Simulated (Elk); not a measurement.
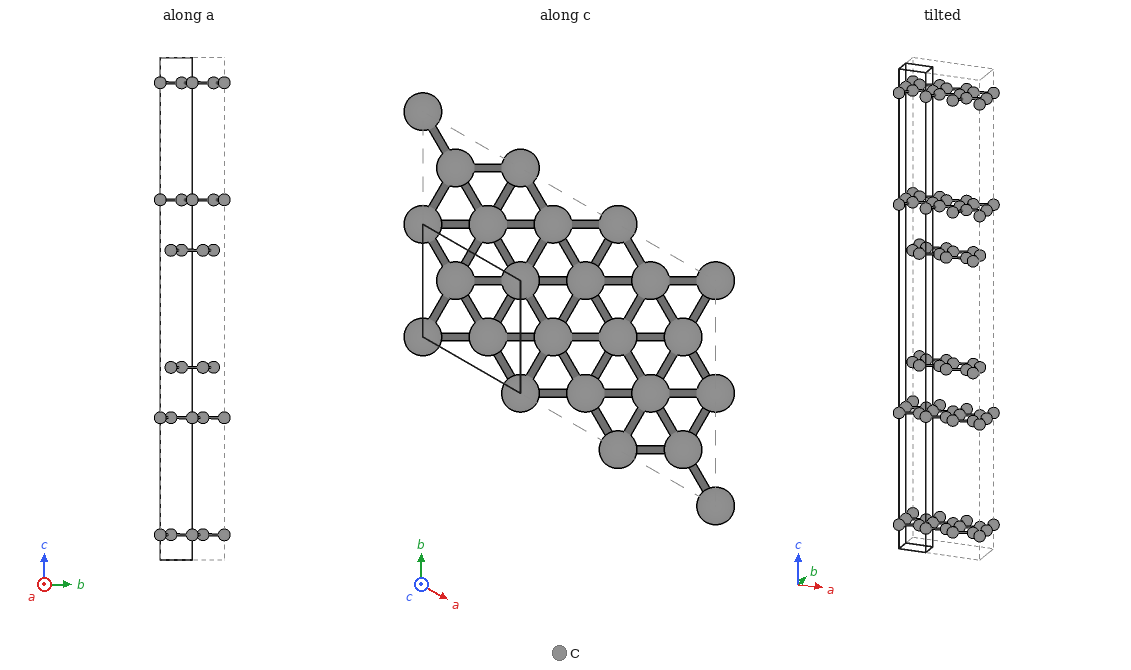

Crystal structure, ball-and-stick style, seen along the a axis, along the c axis and slightly off an axis. 3×2×1 cells are drawn; the solid outline is the conventional unit cell.

In words:

The element is carbon. The structure has R-3m (No. 166) symmetry and a rhombohedral (trigonal R) lattice. The cell holds twelve atoms. The neighbours of C are three C in a trigonal planar arrangement. The bonds build C layers parallel to (001).

The structure was taken from a structure as deposited in the Crystallography Open Database. The cell was then strained or its atoms displaced on purpose. It was set up as input for a calculation with Elk.

The Elk run behind this (4 atoms in its input) was stopped at its time limit after 1.8 h of wall time on one thread of Arm Neoverse N1. Command: `OMP_NUM_THREADS=1 elk`. The host was shared with other jobs.
